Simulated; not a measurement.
# V_N in GaN (F-43m), charge 0

Wanted: the geometry of V_N at charge 0 in GaN (F-43m), and the states that it brings. We take a cell of 54 host atoms with 1 N taken out.

Calculated with an electronic-structure code; plane-wave PAW DFT, r2SCAN; relaxation and single points of a defect supercell.

## Step 1: The starting structure

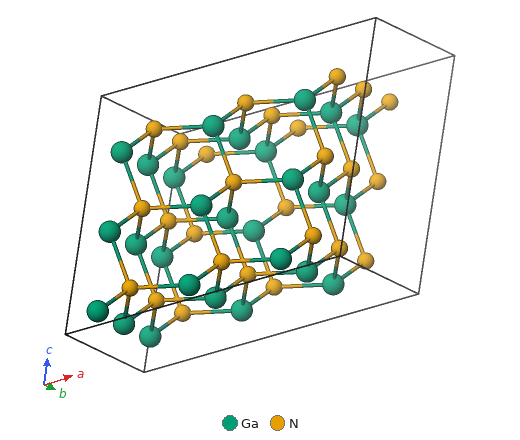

The starting structure, seen slightly off an axis (gallium teal, nitrogen orange).

The cell holds 53 atoms: 27 Ga and 26 N. Cell: a = 9.542 Å, b = 9.542 Å, c = 9.542 Å, α = 60.0°, β = 60.0°, γ = 60.0°. It derives from GaN (space group F-43m). Nearest the centre at fractional (0.417, 0.417, 0.417): Ga28 at 1.95 Å, Ga32 at 1.95 Å, Ga44 at 1.95 Å, Ga27 at 1.95 Å, N45 at 3.18 Å, N33 at 3.18 Å, N29 at 3.18 Å, N16 at 3.18 Å.

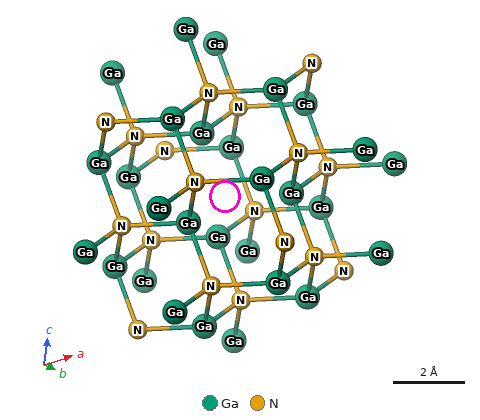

The atoms within 5 Å of the centre. A ring marks the centre wherever it is empty.

Coordinates:

```xyz
53
Lattice="0.0000 6.7473 6.7473 6.7473 0.0000 6.7473 6.7473 6.7473 0.0000" Properties=species:S:1:pos:R:3 pbc="T T T"
Ga    0.0000    0.0000    0.0000
N     1.1245    1.1245    1.1245
Ga    2.2491    2.2491    0.0000
N     3.3736    3.3736    1.1245
Ga    4.4982    4.4982    0.0000
N     5.6227    5.6227    1.1245
Ga    2.2491    0.0000    2.2491
N     3.3736    1.1245    3.3736
Ga    4.4982    2.2491    2.2491
N     5.6227    3.3736    3.3736
Ga    6.7473    4.4982    2.2491
N     7.8718    5.6227    3.3736
Ga    4.4982    0.0000    4.4982
N     5.6227    1.1245    5.6227
Ga    6.7473    2.2491    4.4982
N     7.8718    3.3736    5.6227
Ga    8.9964    4.4982    4.4982
N    10.1209    5.6227    5.6227
Ga    0.0000    2.2491    2.2491
N     1.1245    3.3736    3.3736
Ga    2.2491    4.4982    2.2491
N     3.3736    5.6227    3.3736
Ga    4.4982    6.7473    2.2491
N     5.6227    7.8718    3.3736
Ga    2.2491    2.2491    4.4982
N     3.3736    3.3736    5.6227
Ga    4.4982    4.4982    4.4982
Ga    6.7473    6.7473    4.4982
N     7.8718    7.8718    5.6227
Ga    4.4982    2.2491    6.7473
N     5.6227    3.3736    7.8718
Ga    6.7473    4.4982    6.7473
N     7.8718    5.6227    7.8718
Ga    8.9964    6.7473    6.7473
N    10.1209    7.8718    7.8718
Ga    0.0000    4.4982    4.4982
N     1.1245    5.6227    5.6227
Ga    2.2491    6.7473    4.4982
N     3.3736    7.8718    5.6227
Ga    4.4982    8.9964    4.4982
N     5.6227   10.1209    5.6227
Ga    2.2491    4.4982    6.7473
N     3.3736    5.6227    7.8718
Ga    4.4982    6.7473    6.7473
N     5.6227    7.8718    7.8718
Ga    6.7473    8.9964    6.7473
N     7.8718   10.1209    7.8718
Ga    4.4982    4.4982    8.9964
N     5.6227    5.6227   10.1209
Ga    6.7473    6.7473    8.9964
N     7.8718    7.8718   10.1209
Ga    8.9964    8.9964    8.9964
N    10.1209   10.1209   10.1209
```

The host's dielectric constants go in as inputs: 6.00 for the electrons alone, 10.56 with the ions, computed on the host (DFPT, PBEsol, on the r2SCAN cell), and a cell off the functional's own equilibrium shifts the ionic part.

The cell's shortest repeat is 9.5 Å.

The total moment is held at 1 μB.

## Step 2: Relaxing the atoms, r2SCAN

Each atom starts 0.05 Å or so off its site in a random direction: a symmetric start keeps its symmetry, and would miss off-centre moves and Jahn–Teller distortions. Forces are taken on a 2×2×2 shifted mesh. The electron count is odd, so at least one spin is unpaired; this run locks the moment at 1 μB.

q0_M1.relax/input.yaml reads:

```yaml
crystal:
  lattice:
    - [0.0, 6.74729083, 6.74729083]
    - [6.74729083, 0.0, 6.74729083]
    - [6.74729083, 6.74729083, 0.0]
  atoms:
    - { symbol: Ga, position: [0.0, 0.0, 0.0] }
    - { symbol: "N", position: [0.08333333, 0.08333333, 0.08333333] }
    - { symbol: Ga, position: [0.0, 0.0, 0.33333333] }
    - { symbol: "N", position: [0.08333333, 0.08333333, 0.41666667] }
    - { symbol: Ga, position: [0.0, 0.0, 0.66666667] }
    - { symbol: "N", position: [0.08333333, 0.08333333, 0.75] }
    - { symbol: Ga, position: [0.0, 0.33333333, 0.0] }
    - { symbol: "N", position: [0.08333333, 0.41666667, 0.08333333] }
    - { symbol: Ga, position: [0.0, 0.33333333, 0.33333333] }
    - { symbol: "N", position: [0.08333333, 0.41666667, 0.41666667] }
    - { symbol: Ga, position: [0.0, 0.33333333, 0.66666667] }
    - { symbol: "N", position: [0.08333333, 0.41666667, 0.75] }
    - { symbol: Ga, position: [0.0, 0.66666667, 0.0] }
    - { symbol: "N", position: [0.08333333, 0.75, 0.08333333] }
    - { symbol: Ga, position: [0.0, 0.66666667, 0.33333333] }
    - { symbol: "N", position: [0.08333333, 0.75, 0.41666667] }
    - { symbol: Ga, position: [0.0, 0.66666667, 0.66666667] }
    - { symbol: "N", position: [0.08333333, 0.75, 0.75] }
    - { symbol: Ga, position: [0.33333333, 0.0, 0.0] }
    - { symbol: "N", position: [0.41666667, 0.08333333, 0.08333333] }
    - { symbol: Ga, position: [0.33333333, 0.0, 0.33333333] }
    - { symbol: "N", position: [0.41666667, 0.08333333, 0.41666667] }
    - { symbol: Ga, position: [0.33333333, 0.0, 0.66666667] }
    - { symbol: "N", position: [0.41666667, 0.08333333, 0.75] }
    - { symbol: Ga, position: [0.33333333, 0.33333333, 0.0] }
    - { symbol: "N", position: [0.41666667, 0.41666667, 0.08333333] }
    - { symbol: Ga, position: [0.33333333, 0.33333333, 0.33333333] }
    - { symbol: Ga, position: [0.33333333, 0.33333333, 0.66666667] }
    - { symbol: "N", position: [0.41666667, 0.41666667, 0.75] }
    - { symbol: Ga, position: [0.33333333, 0.66666667, 0.0] }
    - { symbol: "N", position: [0.41666667, 0.75, 0.08333333] }
    - { symbol: Ga, position: [0.33333333, 0.66666667, 0.33333333] }
    - { symbol: "N", position: [0.41666667, 0.75, 0.41666667] }
    - { symbol: Ga, position: [0.33333333, 0.66666667, 0.66666667] }
    - { symbol: "N", position: [0.41666667, 0.75, 0.75] }
    - { symbol: Ga, position: [0.66666667, 0.0, 0.0] }
    - { symbol: "N", position: [0.75, 0.08333333, 0.08333333] }
    - { symbol: Ga, position: [0.66666667, 0.0, 0.33333333] }
    - { symbol: "N", position: [0.75, 0.08333333, 0.41666667] }
    - { symbol: Ga, position: [0.66666667, 0.0, 0.66666667] }
    - { symbol: "N", position: [0.75, 0.08333333, 0.75] }
    - { symbol: Ga, position: [0.66666667, 0.33333333, 0.0] }
    - { symbol: "N", position: [0.75, 0.41666667, 0.08333333] }
    - { symbol: Ga, position: [0.66666667, 0.33333333, 0.33333333] }
    - { symbol: "N", position: [0.75, 0.41666667, 0.41666667] }
    - { symbol: Ga, position: [0.66666667, 0.33333333, 0.66666667] }
    - { symbol: "N", position: [0.75, 0.41666667, 0.75] }
    - { symbol: Ga, position: [0.66666667, 0.66666667, 0.0] }
    - { symbol: "N", position: [0.75, 0.75, 0.08333333] }
    - { symbol: Ga, position: [0.66666667, 0.66666667, 0.33333333] }
    - { symbol: "N", position: [0.75, 0.75, 0.41666667] }
    - { symbol: Ga, position: [0.66666667, 0.66666667, 0.66666667] }
    - { symbol: "N", position: [0.75, 0.75, 0.75] }
  host:
    repeats: [3, 3, 3]
    atoms:
      - { symbol: Ga, position: [0.0, 0.0, 0.0] }
      - { symbol: "N", position: [0.25, 0.25, 0.25] }
basis:
  ecutwfc: 500
  xc_grid: 2
hamiltonian:
  xc: r2scan
  pseudopotentials: { kind: paw, paw: { folder: soft_1 } }
kpoints:
  mp_grid: { grid: [2, 2, 2], shift: [0.5, 0.5, 0.5] }
magnetization:
  spin_polarized: true
  initial_magnetization: 1
  spin_locking: { lock_magnetization: hard }
scf:
  occupations: { method: fixed }
  max_iter: 60
output:
  forces: true
  charged_corrections:
    epsilon: 6.0
    static_epsilon: 10.56
    defect_position: [0.416667, 0.416667, 0.416667]
relax:
  f_tol: 0.02
  max_steps: 80
  random_displacement: { amplitude: 0.05, seed: 998 }
checkpoint:
  write: "../q0_M1.relax.run"
  compress: false
  write_wavefunctions: true
  write_every: 100000
```

Run with:

```console
dft run input.yaml --threads 4 --pin off --max-ram 15073MiB --backend cpu --events-out ev --progress --plain --runs-dir out
```

Numbers of over 12 decimals in the logs are rounded to 6 here.

What it wrote:

```text
[... repeated set-up lines and file paths are left out, and long positions are rounded to six places ...]
Warning: This run holds its total moment fixed (magnetization.spin_locking.lock_magnetization: hard) and mixes its density by anderson or broyden (scf.mixing.algorithm, typed or taken by auto). [...]
Engine: dft, x86_64-unknown-linux-gnu
Pseudopotentials: kind: paw
Pseudopotential: Ga, paw, valence charge 13, recommended cutoff 500 eV (meta_gga), soft_1/Ga.paw
Pseudopotential: N, paw, valence charge 5, recommended cutoff 500 eV (meta_gga), soft_1/N.paw
Functional definition: r2SCAN
  parameter k0 = 0.174
  parameter k1 = 0.065
  parameter a1 = 4.9479
  exchange = r2scan_x(k0 = k0, k1 = k1, a1 = a1)
  correlation = r2scan_c
Crystal: 53 atoms, lattice volume = 614.353 Å³
Basis set: ecut = 500 eV, 15593 PW (Γ), exchange–correlation on 144×144×144 points (8 copies of the dense FFT grid, shifted against one another)
Bands: 294, of which v1, the nominal top of the filled ones, is band 241 counted from 1 (240 counted from 0)
Symmetry: 1 space group operations
k-points: 4 of 8 (time reversal used)
Non-local potential: Ga, projectors of the file, l = 0: 2, l = 1: 2, l = 2: 3, l = 3: 1
Non-local potential: N, projectors of the file, l = 0: 2, l = 1: 2, l = 2: 1
PAW form: soft (Blöchl's): semilocal exchange-correlation on the pseudo side does not see the compensation charge
PAW frozen core: Ga, regenerated for the run's functional (the file was generated under x = pbe(κ = 0.804, μ = 0.219515), c = pbe(β = 0.066725))
PAW frozen core: N, regenerated for the run's functional (the file was generated under x = pbe(κ = 0.804, μ = 0.219515), c = pbe(β = 0.066725))
PAW one-centre angular grid: Ga, 590 points (default); XC on 160 Gauss nodes
PAW one-centre angular grid: N, 302 points (default); XC on 160 Gauss nodes
Initial density: superposition of atomic densities (chi_scale 0.1, normalization cell, long waves kept (reshape's long-wave potential 0.22 eV rms))
Starting moments: Σ|m| = 1 μB on 53 of 53 sites
Initial wavefunctions: pseudopotential atomic-orbital guess
Functional: x = r2scan, c = r2scan; τ floored in thin density (d = 2e-4 eV/Å³)
SCF iter   1: F=—  HF=-112383.734818 eV  |F-HF|=—  |Δ(HF+E_count)|=         —  Δρ=5.76e-2 (↑5.49e-2 ↓5.76e-2)  dr2=6.27e1  dr2_τ=1.83e0  dr2_m=3.83e-2  M=1.000 μB ∫|m|=1.027 μB  β_m=1.20  ethr=3.10e-3  ⟨swp⟩=4.0  Hψ=6234  notcnv=0  defer=386
preconditioner: auto → Resta (q_TF=auto, 2.619 Å⁻¹)  ε∞=4.4  [insulator: Δε(μ)=0.327 eV  Ē_g=17.744 eV  n_scr=168 (ndim 8)  ℏωp=32.9 eV  f_vac=0.000  ε∞_Penn≈4.4]
spin=Collinear: Resta preconditioning applied to the charge; magnetization (m = ρ↑ − ρ↓) channel mixes plain (no charge-response kernel on spin).
SCF iter   2: F=—  HF=-112373.678672 eV  |F-HF|=—  |Δ(HF+E_count)|=    1.01e1  Δρ=3.60e-2 (↑3.60e-2 ↓3.55e-2)  dr2=2.23e1  dr2_τ=9.27e-2  dr2_m=1.65e-3  M=1.000 μB ∫|m|=1.098 μB  β_m=1.20  ethr=3.10e-3  ⟨swp⟩=2.0  Hψ=4292  notcnv=0  defer=400  κ⁻¹=1.0e0(r=1)
SCF iter   3: F=—  HF=-112371.986587 eV  |F-HF|=—  |Δ(HF+E_count)|=    1.69e0  Δρ=1.70e-2 (↑1.64e-2 ↓1.70e-2)  dr2=3.84e0  dr2_τ=2.10e-2  dr2_m=1.44e-3  M=1.000 μB ∫|m|=1.139 μB  β_m=1.20  ethr=3.10e-3  ⟨swp⟩=2.0  Hψ=3897  notcnv=0  defer=406  κ⁻¹=7.7e-2(r=2)
SCF iter   4: F=—  HF=-112371.952863 eV  |F-HF|=—  |Δ(HF+E_count)|=   3.37e-2  Δρ=9.09e-3 (↑9.09e-3 ↓8.90e-3)  dr2=1.17e0  dr2_τ=1.05e-2  dr2_m=3.82e-4  M=1.000 μB ∫|m|=1.123 μB  β_m=1.20  ethr=7.97e-4  ⟨swp⟩=2.0  Hψ=2592  notcnv=0  defer=412  κ⁻¹=1.1e-2(r=3)
SCF iter   5: F=—  HF=-112371.886345 eV  |F-HF|=—  |Δ(HF+E_count)|=   6.65e-2  Δρ=2.42e-3 (↑2.42e-3 ↓2.02e-3)  dr2=6.02e-2  dr2_τ=3.98e-4  dr2_m=5.43e-4  M=1.000 μB ∫|m|=1.107 μB  β_m=1.20  ethr=2.42e-4  ⟨swp⟩=2.5  Hψ=3117  notcnv=0  defer=411  κ⁻¹=2.9e-4(r=4)
SCF iter   6: F=—  HF=-112371.918063 eV  |F-HF|=—  |Δ(HF+E_count)|=   3.17e-2  Δρ=1.72e-3 (↑1.43e-3 ↓1.72e-3)  dr2=2.87e-2  dr2_τ=1.49e-4  dr2_m=2.30e-4  M=1.000 μB ∫|m|=1.114 μB  β_m=1.20  ethr=1.25e-5  ⟨swp⟩=2.0  Hψ=2614  notcnv=0  defer=412  κ⁻¹=2.9e-4(r=5)
SCF iter   7: F=—  HF=-112371.938265 eV  |F-HF|=—  |Δ(HF+E_count)|=   2.02e-2  Δρ=3.44e-4 (↑3.24e-4 ↓3.44e-4)  dr2=1.92e-3  dr2_τ=9.49e-6  dr2_m=4.20e-5  M=1.000 μB ∫|m|=1.116 μB  β_m=1.20  ethr=5.96e-6  ⟨swp⟩=2.5  Hψ=3910  notcnv=0  defer=412  κ⁻¹=1.6e-5(r=6)
SCF iter   8: F=—  HF=-112371.938691 eV  |F-HF|=—  |Δ(HF+E_count)|=   4.26e-4  Δρ=1.73e-4 (↑1.73e-4 ↓1.48e-4)  dr2=4.63e-4  dr2_τ=3.30e-6  dr2_m=7.71e-6  M=1.000 μB ∫|m|=1.111 μB  β_m=1.20  ethr=3.98e-7  ⟨swp⟩=2.0  Hψ=3944  notcnv=0  defer=412  κ⁻¹=6.9e-6(r=7)
SCF iter   9: F=—  HF=-112371.938968 eV  |F-HF|=—  |Δ(HF+E_count)|=   2.77e-4  Δρ=7.49e-5 (↑6.71e-5 ↓7.49e-5)  dr2=8.78e-5  dr2_τ=6.35e-7  dr2_m=1.20e-6  M=1.000 μB ∫|m|=1.111 μB  β_m=1.20  ethr=9.63e-8  ⟨swp⟩=2.0  Hψ=3898  notcnv=0  defer=412  κ⁻¹=2.1e-6(r=8)
SCF iter  10: F=—  HF=-112371.939092 eV  |F-HF|=—  |Δ(HF+E_count)|=   1.24e-4  Δρ=4.03e-5 (↑4.03e-5 ↓3.90e-5)  dr2=1.78e-5  dr2_τ=1.60e-7  dr2_m=4.67e-7  M=1.000 μB ∫|m|=1.111 μB  β_m=1.20  ethr=1.82e-8  ⟨swp⟩=2.0  Hψ=3870  notcnv=0  defer=412  κ⁻¹=1.4e-6(r=8)
[...]
relax step  10: F+E_penalty+E_count = -112373.12418802 eV  Δ(F+E_penalty+E_count) = -1.310e-2 eV  max|allowed force component| = 8.095e-2 eV/Å  Δτ_max = 0.0241 Å  (9 SCF iters, dr2 threshold 5.16e-6 eV, accepted)
relax step  11: F+E_penalty+E_count = -112373.13615237 eV  Δ(F+E_penalty+E_count) = -1.196e-2 eV  max|allowed force component| = 1.286e-1 eV/Å  Δτ_max = 0.0310 Å  (8 SCF iters, dr2 threshold 6.55e-6 eV, accepted)
relax step  12: F+E_penalty+E_count = -112373.13966511 eV  Δ(F+E_penalty+E_count) = -3.513e-3 eV  max|allowed force component| = 5.389e-2 eV/Å  Δτ_max = 0.0328 Å  (8 SCF iters, dr2 threshold 1.65e-5 eV, accepted)
relax step  13: F+E_penalty+E_count = -112373.14170779 eV  Δ(F+E_penalty+E_count) = -2.043e-3 eV  max|allowed force component| = 9.363e-3 eV/Å  Δτ_max = 0.0109 Å  (8 SCF iters, dr2 threshold 5.10e-7 eV, accepted)
[...]
relax step  14: F+E_penalty+E_count = -112373.14170785 eV  Δ(F+E_penalty+E_count) = -6.410e-8 eV  max|allowed force component| = 9.354e-3 eV/Å  Δτ_max = 0.0000 Å  (3 SCF iters, accepted)
NSCF: frozen V_eff on 4 k-points
the band table was solved once a step of the walk had ended and its energy, with any forces and stress, was formed, with the checks that follow a solve (9108 applications of the Hamiltonian). They found nothing against the state; [...]
iter 1 solved again at ethr=3.16e-12 eV; its pass at ethr=3.10e-3 eV (dr2=1.52e-8 eV) is discarded
SCF iter   1: F=—  HF=-112373.141708 eV  |F-HF|=—  |Δ(HF+E_count)|=         —  Δρ=1.15e-6 (↑1.15e-6 ↓1.02e-6)  dr2=1.52e-8  dr2_τ=4.76e-11  dr2_m=1.01e-10  M=1.000 μB ∫|m|=1.134 μB  β_m=1.20  ethr=3.16e-12  ⟨swp⟩=2.0  Hψ=8467  notcnv=0
SCF iter   2: F=-112373.141708 eV  HF=-112373.141708 eV  |F-HF|=1.53e-9  |Δ(HF+E_count)|=   2.40e-9  Δρ=8.17e-7 (↑7.97e-7 ↓8.17e-7)  dr2=8.90e-9  dr2_τ=2.60e-11  dr2_m=1.09e-11  M=1.000 μB ∫|m|=1.134 μB  ethr=3.16e-12  ⟨swp⟩=2.0  Hψ=4308  notcnv=0
SCF 15 converged in 2 iterations: F = -112373.141708 eV  dr2 = 8.90e-9
NSCF: frozen V_eff on 4 k-points
the band table was solved once a step of the walk had ended and its energy, with any forces and stress, was formed, with the checks that follow a solve (7047 applications of the Hamiltonian). They found nothing against the state; [...]
SCF converged after 2 iterations
Stability not checked: this state was not tested for a lower state beside it, because the mixer in use, unlike msr1, does not test its closes by its own steps (another_mixer; see scf.mixing.algorithm and scf.lower_state_search)
Magnetization: 1.0000 μB (241.0000 up, 240.0000 down)
Absolute magnetization: 1.1235 μB (∫|ρ↑−ρ↓|, with the PAW one-centre terms)
Spin contamination: 0.0077 ħ² per cell (⟨S²⟩ above its minimum at these occupations)
Per-site moments (μB) at R_I (Å): [(0.000184938, 0.802742), (0.00211871, 0.801825), (0.000751191, 0.801825), [... 50 left out ...]
Free energy (F): -112373.141708 eV
Harris-Foulkes:  -112373.141708 eV  (|F-HF|=1.53e-9)
Internal energy: -112373.141708 eV  (E = F + TS)
E sigma→0 (E₀):  -112373.141708 eV
Fermi energy:    11.695010 (↑ 11.695010, ↓ 9.169882) eV
--- Per-component energies (eV) ---
  E_band       = -482.756750
  E_kinetic    = 6357.996412
  E_local      = -38245.122086  (includes V_loc(G=0)·N_el)
  E_nonlocal   = -1472.585856
  E_hartree    = 24269.205298
  E_xc         = -3067.115661
  E_vxc        = -3694.933586  (∫ρ·V_xc dr)
  E_paw        = -57678.208834  (= ΣΔE_a)
  E_vpaw       = -12168.182559  (= ΣTr[D̂ρ^β])
  E_aug_tail   = 0.000498  (compensation charges beyond the density's cutoff)
  E_vtau       = 201.659584  (kinetic-family band-sum trace: ∫τ·v_τ [+ j·A + Jᵃ·Aᵃ] dr)
  E_ewald      = -42518.910031
  E_core_change = -18.401449  (= ΣΔE_core)
  E_smearing   = -0.000000  (= −TS)
  E_closure    = 0.000000  (closes the sum)
  Σ components = -112373.141708   (vs F -112373.141708, Δ=0.00e0)
--- Forces (eV/Å), atoms counted from 1 ---
  atom   1  Ga    -0.00062083    -0.00043254    -0.00286342
  atom   2  N      0.00085158     0.00224487     0.00000363
  [... 9 atoms left out ...]
  atom  12  N      0.00182453     0.00388363     0.00543928
  [... 3 atoms left out ...]
  atom  16  N      0.00146011    -0.00439033    -0.00462208
  [... 10 atoms left out ...]
  atom  27  Ga     0.00387010     0.00874304    -0.00851587
  atom  28  Ga    -0.00087072    -0.00665643    -0.00720630
  atom  29  N     -0.00196029     0.00084492     0.00483686
  [... 2 atoms left out ...]
  atom  32  Ga    -0.00073246     0.00771991     0.00676492
  atom  33  N      0.00248711    -0.00400491    -0.00255027
  [... 5 atoms left out ...]
  atom  39  N     -0.00341360     0.00428891    -0.00568137
  [... 4 atoms left out ...]
  atom  44  Ga     0.00298349    -0.00667931     0.00636401
  atom  45  N     -0.00567683     0.00542808    -0.00322390
  [... 8 atoms left out ...]
  max |Σ_I F_I| component: 2.87e-3 eV/Å
--- Band table (eV; the first three rows and the last of 8) ---
  k-point 0 ↑: bands = ["-7.3521", "-6.8955", "-6.7253", "-6.6943", [... 286 left out ...] "18.6299", "18.8161", "19.1886", "19.2836"]
  k-point 1 ↑: bands = ["-7.1757", "-7.0134", "-6.8595", "-6.7960", [... 286 left out ...] "18.3118", "18.7657", "18.9129", "18.9511"]
  [... further k-points left out ...]
--- Relaxed structure (14 steps of the walk, 13 accepted, 0 SCFs on fresh bases) ---
  F+E_penalty+E_count = -112373.14170785 eV   max|allowed force component| = 9.354e-3 eV/Å
  atoms:
    - { symbol: Ga, position: [1.2741088512182588e-5, 0.000389, -0.000985] }
    - { symbol: N, position: [0.083511, 0.083903, 0.082170] }
    [... 9 atoms left out ...]
    - { symbol: N, position: [0.080077, 0.417921, 0.749650] }
    [... 3 atoms left out ...]
    - { symbol: N, position: [0.092403, 0.747024, 0.412803] }
    [... 10 atoms left out ...]
    - { symbol: Ga, position: [0.329630, 0.330027, 0.347330] }
    - { symbol: Ga, position: [0.329880, 0.330113, 0.657542] }
    - { symbol: N, position: [0.414351, 0.414702, 0.745053] }
    [... 2 atoms left out ...]
    - { symbol: Ga, position: [0.348920, 0.659676, 0.328212] }
    - { symbol: N, position: [0.418900, 0.751536, 0.416138] }
    [... 5 atoms left out ...]
    - { symbol: N, position: [0.746650, 0.092763, 0.412822] }
    [... 4 atoms left out ...]
    - { symbol: Ga, position: [0.659271, 0.349267, 0.328320] }
    - { symbol: N, position: [0.751152, 0.419281, 0.416156] }
    [... 8 atoms left out ...]
```

It took 20 min on 4 threads of Intel Xeon 6975P-C (Granite Rapids), shared host; peak memory 6 GiB; 69 min of CPU time.

[end of part 1 of 2]

[Logs are printed without paths, hosts, clocks, repeated set-up lines and the standing remarks that a program may print on its own settings, such as how far it seeks lower states.]

[Hosts, paths, dates, database ids (printed as entryN), source tags and the programs' standing remarks are cut or masked in the printed files.]

[A defect's name tells the site on which it was built; relaxed atoms can leave that site.]

[For some hosts the program warned that the k-mesh of the response run may be too coarse for force constants and the static dielectric constant; such warnings are not shown here.]
